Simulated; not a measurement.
# H_i (bond centre, by O) (+1) in a 64-atom cell of VO2F (Cc)

Aim: the structure, spin and electronic states of H_i (bond centre, by O) in VO2F (Cc) with charge +1. The model is a cell of 64 host atoms with 1 H put in.

Calculated with an electronic-structure code; plane-wave PAW DFT, PBEsol and r2SCAN; relaxation and single points of a defect supercell at fixed charge in a uniform background.

## (1) The starting structure

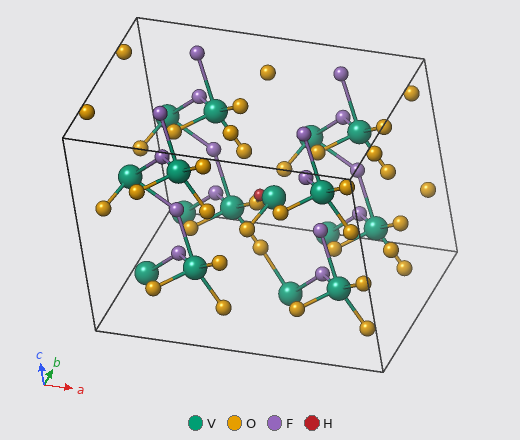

The starting structure, seen slightly off an axis (vanadium teal, oxygen orange, fluorine purple, hydrogen red). Bonds to atoms that aren't drawn are left out. Some periodic images of atoms are drawn too.

The cell holds 65 atoms: 16 V, 32 O, 16 F and 1 H. Cell: a = 10.492 Å, b = 10.492 Å, c = 10.358 Å, α = 119.4°, β = 119.4°, γ = 58.5°. It derives from VO2F (space group Cc). Nearest the centre at fractional (0.547, 0.451, 0.603): H65 at 0.00 Å, V42 at 0.84 Å, O30 at 0.93 Å, O44 at 1.86 Å, O45 at 1.95 Å, F48 at 2.36 Å, O59 at 2.37 Å, V17 at 2.73 Å. The cell carries charge +1.

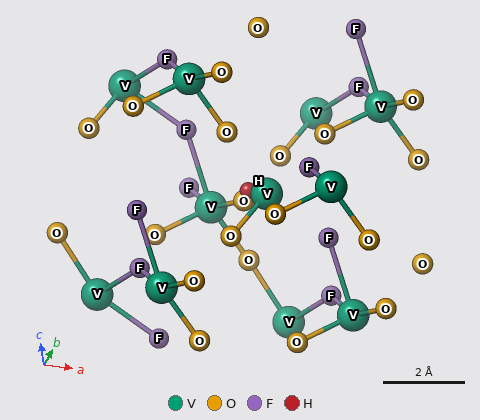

The atoms within 5 Å of the centre. Bonds to atoms that aren't drawn are left out.

Screening for the image-charge correction: ε∞ = principal values (4.32, 4.78, 6.43), ε0 = principal values (7.47, 17.42, 45.45), from a response run on this crystal (DFPT, PBEsol) at that run's own cell.

The cell's shortest repeat is 10.3 Å.

## (2) Geometry, PBEsol

Each atom starts 0.05 Å or so off its site in a random direction. Forces are taken at one point at (¼, ¼, ¼). The cell holds 1 electron fewer than the neutral one, with a uniform background that keeps it neutral on the whole.

Contents of qp1.relax/input.yaml:

```yaml
crystal:
  lattice:
    - [9.1549039, -5.12504429, -0.00491974]
    - [9.1549039, 5.12504429, -0.00491974]
    - [-5.82112496, 0.0, 8.56778155]
  atoms:
    - { symbol: V, position: [0.38322631, 0.11783034, 0.39806361] }
    - { symbol: V, position: [0.11783034, 0.38322631, 0.14806361] }
    - { symbol: O, position: [0.24473451, 0.04972783, 0.30481959] }
    - { symbol: O, position: [-0.00486438, 0.51556765, 0.27941629] }
    - { symbol: O, position: [0.04972783, 0.24473451, 0.05481959] }
    - { symbol: O, position: [0.51556765, -0.00486438, 0.02941629] }
    - { symbol: F, position: [0.27176588, 0.30079637, 0.33587651] }
    - { symbol: F, position: [0.30079637, 0.27176588, 0.08587651] }
    - { symbol: V, position: [0.38322631, 0.11783034, 0.89806361] }
    - { symbol: V, position: [0.11783034, 0.38322631, 0.64806361] }
    - { symbol: O, position: [0.24473451, 0.04972783, 0.80481959] }
    - { symbol: O, position: [-0.00486438, 0.51556765, 0.77941629] }
    - { symbol: O, position: [0.04972783, 0.24473451, 0.55481959] }
    - { symbol: O, position: [0.51556765, -0.00486438, 0.52941629] }
    - { symbol: F, position: [0.27176588, 0.30079637, 0.83587651] }
    - { symbol: F, position: [0.30079637, 0.27176588, 0.58587651] }
    - { symbol: V, position: [0.38322631, 0.61783034, 0.39806361] }
    - { symbol: V, position: [0.11783034, 0.88322631, 0.14806361] }
    - { symbol: O, position: [0.24473451, 0.54972783, 0.30481959] }
    - { symbol: O, position: [-0.00486438, 1.01556765, 0.27941629] }
    - { symbol: O, position: [0.04972783, 0.74473451, 0.05481959] }
    - { symbol: O, position: [0.51556765, 0.49513562, 0.02941629] }
    - { symbol: F, position: [0.27176588, 0.80079637, 0.33587651] }
    - { symbol: F, position: [0.30079637, 0.77176588, 0.08587651] }
    - { symbol: V, position: [0.38322631, 0.61783034, 0.89806361] }
    - { symbol: V, position: [0.11783034, 0.88322631, 0.64806361] }
    - { symbol: O, position: [0.24473451, 0.54972783, 0.80481959] }
    - { symbol: O, position: [-0.00486438, 1.01556765, 0.77941629] }
    - { symbol: O, position: [0.04972783, 0.74473451, 0.55481959] }
    - { symbol: O, position: [0.51556765, 0.49513562, 0.52941629] }
    - { symbol: F, position: [0.27176588, 0.80079637, 0.83587651] }
    - { symbol: F, position: [0.30079637, 0.77176588, 0.58587651] }
    - { symbol: V, position: [0.88322631, 0.11783034, 0.39806361] }
    - { symbol: V, position: [0.61783034, 0.38322631, 0.14806361] }
    - { symbol: O, position: [0.74473451, 0.04972783, 0.30481959] }
    - { symbol: O, position: [0.49513562, 0.51556765, 0.27941629] }
    - { symbol: O, position: [0.54972783, 0.24473451, 0.05481959] }
    - { symbol: O, position: [1.01556765, -0.00486438, 0.02941629] }
    - { symbol: F, position: [0.77176588, 0.30079637, 0.33587651] }
    - { symbol: F, position: [0.80079637, 0.27176588, 0.08587651] }
    - { symbol: V, position: [0.88322631, 0.11783034, 0.89806361] }
    - { symbol: V, position: [0.61783034, 0.38322631, 0.64806361] }
    - { symbol: O, position: [0.74473451, 0.04972783, 0.80481959] }
    - { symbol: O, position: [0.49513562, 0.51556765, 0.77941629] }
    - { symbol: O, position: [0.54972783, 0.24473451, 0.55481959] }
    - { symbol: O, position: [1.01556765, -0.00486438, 0.52941629] }
    - { symbol: F, position: [0.77176588, 0.30079637, 0.83587651] }
    - { symbol: F, position: [0.80079637, 0.27176588, 0.58587651] }
    - { symbol: V, position: [0.88322631, 0.61783034, 0.39806361] }
    - { symbol: V, position: [0.61783034, 0.88322631, 0.14806361] }
    - { symbol: O, position: [0.74473451, 0.54972783, 0.30481959] }
    - { symbol: O, position: [0.49513562, 1.01556765, 0.27941629] }
    - { symbol: O, position: [0.54972783, 0.74473451, 0.05481959] }
    - { symbol: O, position: [1.01556765, 0.49513562, 0.02941629] }
    - { symbol: F, position: [0.77176588, 0.80079637, 0.33587651] }
    - { symbol: F, position: [0.80079637, 0.77176588, 0.08587651] }
    - { symbol: V, position: [0.88322631, 0.61783034, 0.89806361] }
    - { symbol: V, position: [0.61783034, 0.88322631, 0.64806361] }
    - { symbol: O, position: [0.74473451, 0.54972783, 0.80481959] }
    - { symbol: O, position: [0.49513562, 1.01556765, 0.77941629] }
    - { symbol: O, position: [0.54972783, 0.74473451, 0.55481959] }
    - { symbol: O, position: [1.01556765, 0.49513562, 0.52941629] }
    - { symbol: F, position: [0.77176588, 0.80079637, 0.83587651] }
    - { symbol: F, position: [0.80079637, 0.77176588, 0.58587651] }
    - { symbol: H, position: [0.546725, 0.450603, 0.603337] }
  host:
    repeats: [2, 2, 2]
    atoms:
      - { symbol: V, position: [0.76645262, 0.23566067, 0.79612723] }
      - { symbol: V, position: [0.23566067, 0.76645262, 0.29612723] }
      # ... 6 more atoms of the perfect host
total_charge: 1
basis:
  ecutwfc: 420
  xc_grid: 2
hamiltonian:
  xc: pbesol
kpoints:
  mp_grid: { grid: [1, 1, 1], shift: [0.25, 0.25, 0.25] }
scf:
  occupations: { method: fixed }
  max_iter: 100
output:
  forces: true
  charged_corrections:
    epsilon: [[5.36, 0.0, -1.05], [0.0, 4.78, 0.0], [-1.05, 0.0, 5.39]]
    static_epsilon: [[25.77, 0.0, -18.98], [0.0, 17.42, 0.0], [-18.98, 0.0, 27.15]]
    defect_position: [0.546725, 0.450603, 0.603337]
relax:
  f_tol: 0.02
  max_steps: 80
  random_displacement: { amplitude: 0.05, seed: 9355 }
checkpoint:
  write: "../qp1.relax.run"
  compress: false
  write_wavefunctions: true
  write_every: 100000
```

The run is started by

```bash
> dft run input.yaml --threads 4 --pin off --max-ram 7536MiB --backend cpu --events-out ev --progress --plain --runs-dir out
```

Numbers of over 12 decimals in the logs are rounded to 6 here.

Log:

```text
[... repeated set-up lines and file paths are left out, and long positions are rounded to six places ...]
Engine: dft, x86_64-unknown-linux-gnu
Pseudopotentials: kind: paw
Pseudopotential: V, paw, valence charge 13, recommended cutoff 420 eV (normal), V.paw
Pseudopotential: O, paw, valence charge 6, recommended cutoff 420 eV (normal), O.paw
Pseudopotential: F, paw, valence charge 7, recommended cutoff 420 eV (normal), F.paw
Pseudopotential: H, paw, valence charge 1, recommended cutoff 420 eV (normal), H.paw
Functional definition: PBEsol
  exchange = pbesol_x
  correlation = pbesol_c
Crystal: 65 atoms, lattice volume = 803.695 Å³
Basis set: ecut = 420 eV, 15709 PW (Γ), exchange–correlation on 144×144×144 points (8 copies of the dense FFT grid, shifted against one another)
Bands: 321, of which v1, the nominal top of the filled ones, is band 256 counted from 1 (255 counted from 0)
Symmetry: 1 space group operations
k-points: 1
Non-local potential: V, projectors of the file, l = 0: 3, l = 1: 2, l = 2: 3, l = 3: 1
Non-local potential: O, projectors of the file, l = 0: 2, l = 1: 2, l = 2: 1
Non-local potential: F, projectors of the file, l = 0: 2, l = 1: 2, l = 2: 1
Non-local potential: H, projectors of the file, l = 0: 2, l = 1: 1
PAW form: soft (Blöchl's): semilocal exchange-correlation on the pseudo side does not see the compensation charge
PAW frozen core: V, regenerated for the run's functional, and the local potential with it (the file was generated under x = pbe(κ = 0.804, μ = 0.219515), c = pbe(β = 0.066725))
PAW frozen core: O, regenerated for the run's functional, and the local potential with it (the file was generated under x = pbe(κ = 0.804, μ = 0.219515), c = pbe(β = 0.066725))
PAW frozen core: F, regenerated for the run's functional, and the local potential with it (the file was generated under x = pbe(κ = 0.804, μ = 0.219515), c = pbe(β = 0.066725))
PAW one-centre angular grid: V, 590 points (default); XC on 64 Gauss nodes
PAW one-centre angular grid: O, 110 points (default); XC on 64 Gauss nodes
PAW one-centre angular grid: F, 110 points (default); XC on 64 Gauss nodes
PAW one-centre angular grid: H, 110 points (default); XC on 64 Gauss nodes
Initial density: superposition of atomic densities (neutral atoms scaled as one to the charged cell's electrons: chi_scale 0, normalization atom), corrected by the library's trained network
Initial wavefunctions: pseudopotential atomic-orbital guess
Functional: x = pbesol(κ = 0.804, μ = 0.123457), c = pbesol(β = 0.046)
SCF iter   1: F=—  HF=-76956.650908 eV  |F-HF|=—  |Δ(HF+E_count)|=         —  Δρ=3.01e-2  dr2=8.15e0  ethr=1.77e-3  ⟨swp⟩=4.0  Hψ=982  notcnv=0  defer=61
preconditioner: auto → Resta (q_TF=auto, 2.531 Å⁻¹)  ε∞=7.3  [insulator: Δε(μ)=1.094 eV  Ē_g=10.198 eV  n_scr=210 (ndim 8)  ℏωp=25.7 eV  f_vac=0.195  ε∞_Penn≈7.3]
SCF iter   2: F=—  HF=-76956.554854 eV  |F-HF|=—  |Δ(HF+E_count)|=   9.61e-2  Δρ=3.37e-2  dr2=9.38e0  ethr=1.59e-3  ⟨swp⟩=3.0  Hψ=527  notcnv=0  defer=60
SCF iter   3: F=—  HF=-76955.444539 eV  |F-HF|=—  |Δ(HF+E_count)|=    1.11e0  Δρ=5.80e-3  dr2=3.29e-1  ethr=1.59e-3  ⟨swp⟩=3.0  Hψ=414  notcnv=0  defer=60
SCF iter   4: F=—  HF=-76955.374314 eV  |F-HF|=—  |Δ(HF+E_count)|=   7.02e-2  Δρ=3.71e-3  dr2=1.69e-1  ethr=6.43e-5  ⟨swp⟩=3.0  Hψ=523  notcnv=0  defer=63
SCF iter   5: F=—  HF=-76955.356606 eV  |F-HF|=—  |Δ(HF+E_count)|=   1.77e-2  Δρ=2.75e-3  dr2=8.75e-2  ethr=3.30e-5  ⟨swp⟩=2.0  Hψ=584  notcnv=0  defer=63
SCF iter   6: F=—  HF=-76955.345645 eV  |F-HF|=—  |Δ(HF+E_count)|=   1.10e-2  Δρ=9.77e-4  dr2=1.38e-2  ethr=1.71e-5  ⟨swp⟩=3.0  Hψ=504  notcnv=0  defer=63
SCF iter   7: F=—  HF=-76955.343580 eV  |F-HF|=—  |Δ(HF+E_count)|=   2.07e-3  Δρ=7.68e-4  dr2=8.19e-3  ethr=2.70e-6  ⟨swp⟩=2.0  Hψ=438  notcnv=0  defer=63
SCF iter   8: F=—  HF=-76955.342650 eV  |F-HF|=—  |Δ(HF+E_count)|=   9.29e-4  Δρ=4.57e-4  dr2=2.32e-3  ethr=1.60e-6  ⟨swp⟩=3.0  Hψ=563  notcnv=0  defer=63
SCF iter   9: F=—  HF=-76955.342565 eV  |F-HF|=—  |Δ(HF+E_count)|=   8.59e-5  Δρ=2.36e-4  dr2=6.47e-4  ethr=4.54e-7  ⟨swp⟩=2.0  Hψ=406  notcnv=0  defer=63
SCF iter  10: F=—  HF=-76955.342659 eV  |F-HF|=—  |Δ(HF+E_count)|=   9.47e-5  Δρ=1.91e-4  dr2=4.01e-4  ethr=1.26e-7  ⟨swp⟩=2.0  Hψ=436  notcnv=0  defer=63
SCF iter  11: F=—  HF=-76955.342686 eV  |F-HF|=—  |Δ(HF+E_count)|=   2.72e-5  Δρ=1.27e-4  dr2=1.61e-4  ethr=7.82e-8  ⟨swp⟩=2.0  Hψ=484  notcnv=0  defer=63
SCF iter  12: F=—  HF=-76955.342692 eV  |F-HF|=—  |Δ(HF+E_count)|=   5.19e-6  Δρ=6.71e-5  dr2=4.29e-5  ethr=3.15e-8  ⟨swp⟩=2.0  Hψ=409  notcnv=0  defer=63
SCF iter  13: F=—  HF=-76955.342713 eV  |F-HF|=—  |Δ(HF+E_count)|=   2.17e-5  Δρ=4.46e-5  dr2=1.66e-5  ethr=8.38e-9  ⟨swp⟩=2.0  Hψ=404  notcnv=0  defer=63
SCF iter  14: F=—  HF=-76955.342722 eV  |F-HF|=—  |Δ(HF+E_count)|=   8.24e-6  Δρ=3.62e-5  dr2=1.35e-5  ethr=1.95e-9  ⟨swp⟩=4.0  Hψ=870  notcnv=0
SCF iter  15: F=-76955.342724 eV  HF=-76955.342724 eV  |F-HF|=3.29e-7  |Δ(HF+E_count)|=   2.38e-6  Δρ=1.91e-5  dr2=3.38e-6  ethr=1.95e-9  ⟨swp⟩=2.0  Hψ=875  notcnv=0
SCF 1 converged in 15 iterations: F = -76955.342724 eV  dr2 = 3.38e-6
  greatest PAW one-centre occupation: 1.006 electrons in one spin orbital (limit 2), on the V atom at site 41 (counted from 0), in its partial waves of l = 1
[...]
relax step  26: F+E_penalty+E_count = -76971.89017755 eV  Δ(F+E_penalty+E_count) = -3.106e-3 eV  max|allowed force component| = 4.123e-2 eV/Å  Δτ_max = 0.0198 Å  (12 SCF iters, accepted)
relax step  27: F+E_penalty+E_count = -76971.89160959 eV  Δ(F+E_penalty+E_count) = -1.432e-3 eV  max|allowed force component| = 3.578e-2 eV/Å  Δτ_max = 0.0250 Å  (11 SCF iters, accepted)
relax step  28: F+E_penalty+E_count = -76971.89330806 eV  Δ(F+E_penalty+E_count) = -1.698e-3 eV  max|allowed force component| = 2.561e-2 eV/Å  Δτ_max = 0.0358 Å  (12 SCF iters, accepted)
relax step  29: F+E_penalty+E_count = -76971.89407713 eV  Δ(F+E_penalty+E_count) = -7.691e-4 eV  max|allowed force component| = 4.376e-2 eV/Å  Δτ_max = 0.0538 Å  (12 SCF iters, accepted)
relax step  30: F+E_penalty+E_count = -76971.88848711 eV  Δ(F+E_penalty+E_count) = +5.590e-3 eV  max|allowed force component| = 2.572e-1 eV/Å  Δτ_max = 0.0421 Å  (10 SCF iters, dr2 threshold 9.81e-7 eV, rejected (line search))
relax step  31: F+E_penalty+E_count = -76971.89489962 eV  Δ(F+E_penalty+E_count) = -8.225e-4 eV  max|allowed force component| = 3.808e-2 eV/Å  Δτ_max = 0.0203 Å  (11 SCF iters, accepted)
relax step  32: F+E_penalty+E_count = -76971.89497295 eV  Δ(F+E_penalty+E_count) = -7.333e-5 eV  max|allowed force component| = 2.955e-2 eV/Å  Δτ_max = 0.0195 Å  (8 SCF iters, dr2 threshold 1.10e-6 eV, accepted)
relax step  33: F+E_penalty+E_count = -76971.89508243 eV  Δ(F+E_penalty+E_count) = -1.095e-4 eV  max|allowed force component| = 3.696e-2 eV/Å  Δτ_max = 0.0055 Å  (8 SCF iters, dr2 threshold 5.26e-7 eV, accepted)
relax step  34: F+E_penalty+E_count = -76971.89528453 eV  Δ(F+E_penalty+E_count) = -2.021e-4 eV  max|allowed force component| = 1.466e-2 eV/Å  Δτ_max = 0.0045 Å  (7 SCF iters, dr2 threshold 8.22e-7 eV, accepted)
[...]
relax step  35: F+E_penalty+E_count = -76971.89528464 eV  Δ(F+E_penalty+E_count) = -1.168e-7 eV  max|allowed force component| = 1.460e-2 eV/Å  Δτ_max = 0.0000 Å  (4 SCF iters, accepted)
NSCF: frozen V_eff on 1 k-points
the band table was solved once a step of the walk had ended and its energy, with any forces and stress, was formed, with the checks that follow a solve (1224 applications of the Hamiltonian). They found nothing against the state; [...]
SCF converged after 4 iterations
Free energy (F): -76971.895285 eV
Harris-Foulkes:  -76971.895285 eV  (|F-HF|=2.22e-8)
Internal energy: -76971.895285 eV  (E = F + TS)
E sigma→0 (E₀):  -76971.895285 eV
Fermi energy:    3.529155 eV
--- Per-component energies (eV) ---
  E_band       = -6397.132130
  E_kinetic    = 14208.967697
  E_local      = -50380.940644  (includes V_loc(G=0)·N_el)
  E_nonlocal   = 1920.460663
  E_hartree    = 20151.633204
  E_xc         = -5627.266361
  E_vxc        = -7205.388742  (∫ρ·V_xc dr)
  E_paw        = -25285.550656  (= ΣΔE_a)
  E_vpaw       = -5243.609318  (= ΣTr[D̂ρ^β])
  E_aug_tail   = 0.112946  (compensation charges beyond the density's cutoff)
  E_ewald      = -31963.515295
  E_core_change = 4.203161  (= ΣΔE_core)
  E_smearing   = -0.000000  (= −TS)
  E_closure    = 0.000000  (closes the sum)
  E_deformation_potential = 13.161548  (in the stress; not in F)
  Σ components = -76971.895285   (vs F -76971.895285, Δ=0.00e0)
--- Forces (eV/Å), atoms counted from 1 ---
  atom   1  V     -0.00023120     0.00183202    -0.00130862
  atom   2  V      0.00180467     0.00031602    -0.00013987
  [... 14 atoms left out ...]
  atom  17  V      0.00417534     0.00416262     0.00387669
  [... 12 atoms left out ...]
  atom  30  O     -0.00479296     0.00214553    -0.01460254
  [... 1 atom left out ...]
  atom  32  F     -0.00030818    -0.00141399     0.00085733
  [... 9 atoms left out ...]
  atom  42  V     -0.00778145    -0.00321340    -0.00165992
  [... 1 atom left out ...]
  atom  44  O     -0.00091069    -0.00012256     0.00188783
  atom  45  O      0.00160587     0.00056710     0.00169317
  [... 1 atom left out ...]
  atom  47  F     -0.00071590    -0.00065029     0.00230291
  atom  48  F      0.00029961    -0.00015754    -0.00095598
  [... 10 atoms left out ...]
  atom  59  O      0.00327554    -0.00129029     0.00148488
  [... 5 atoms left out ...]
  atom  65  H      0.01052200     0.00222284     0.00972588
  max |Σ_I F_I| component: 1.39e-4 eV/Å
--- Charged-cell corrections in eV (Makov–Payne, q = +1.000 e, ε = [[25.770, 0.000, -18.980], [0.000, 17.420, 0.000], [-18.980, 0.000, 27.150]]) ---
  F (periodic)     = -76971.895285  (uncorrected; the corrections below are reported, never added to it)
  E_corr1          = +0.114289  (monopole, q²α_M/2ε̄L, of the cell on which ε is isotropic)
  F Makov-Payne    = -76971.780995  (F + E_corr1; no measured alignment; for a localised charge, not one spread in a band: unchecked)
  no potential alignment in this run, which stands beside a crystal: run the host's input off dft write-host-input, and read the two finished runs by dft place-levels (neither reads a slab, a wire or a sheet, whose cell leaves a vacuum)
--- Band table (eV) ---
  k-point 0: bands = ["-60.6953", "-60.6187", "-60.5042", "-60.4954", [... 313 left out ...] "9.0378", "9.1271", "9.3947", "9.5741"]
--- Relaxed structure (35 steps of the walk, 31 accepted, 0 SCFs on fresh bases) ---
  F+E_penalty+E_count = -76971.89528464 eV   max|allowed force component| = 1.460e-2 eV/Å
  atoms:
    - { symbol: V, position: [0.379982, 0.112276, 0.392553] }
    - { symbol: V, position: [0.116752, 0.379079, 0.145376] }
    [... 14 atoms left out ...]
    - { symbol: V, position: [0.386721, 0.614718, 0.397917] }
    [... 12 atoms left out ...]
    - { symbol: O, position: [0.506602, 0.540686, 0.575928] }
    [... 1 atom left out ...]
    - { symbol: F, position: [0.270400, 0.798953, 0.552894] }
    [... 9 atoms left out ...]
    - { symbol: V, position: [0.623058, 0.378366, 0.668376] }
    [... 1 atom left out ...]
    - { symbol: O, position: [0.521733, 0.484527, 0.803156] }
    - { symbol: O, position: [0.539101, 0.255904, 0.544565] }
    [... 1 atom left out ...]
    - { symbol: F, position: [0.800302, 0.263491, 0.796913] }
    - { symbol: F, position: [0.771617, 0.298049, 0.556079] }
    [... 10 atoms left out ...]
    - { symbol: O, position: [0.748218, 0.549341, 0.812559] }
    [... 5 atoms left out ...]
    - { symbol: H, position: [0.563299, 0.614583, 0.648502] }
```

The job ended after 5.4 min (4 threads of Intel Xeon Platinum 8223CL at 3.00GHz (Skylake/Cascade Lake), shared host; peak memory 1.8 GiB; 20 min of CPU time).

(Continued in part 2 of 2.)

[Logs are printed without paths, hosts, clocks, repeated set-up lines and the standing remarks that a program may print on its own settings, such as how far it seeks lower states.]

[Hosts, paths, dates, database ids (printed as entryN), source tags and the programs' standing remarks are cut or masked in the printed files.]

[A defect's name tells the site on which it was built; relaxed atoms can leave that site.]

[For some hosts the program warned that the k-mesh of the response run may be too coarse for force constants and the static dielectric constant; such warnings are not shown here.]
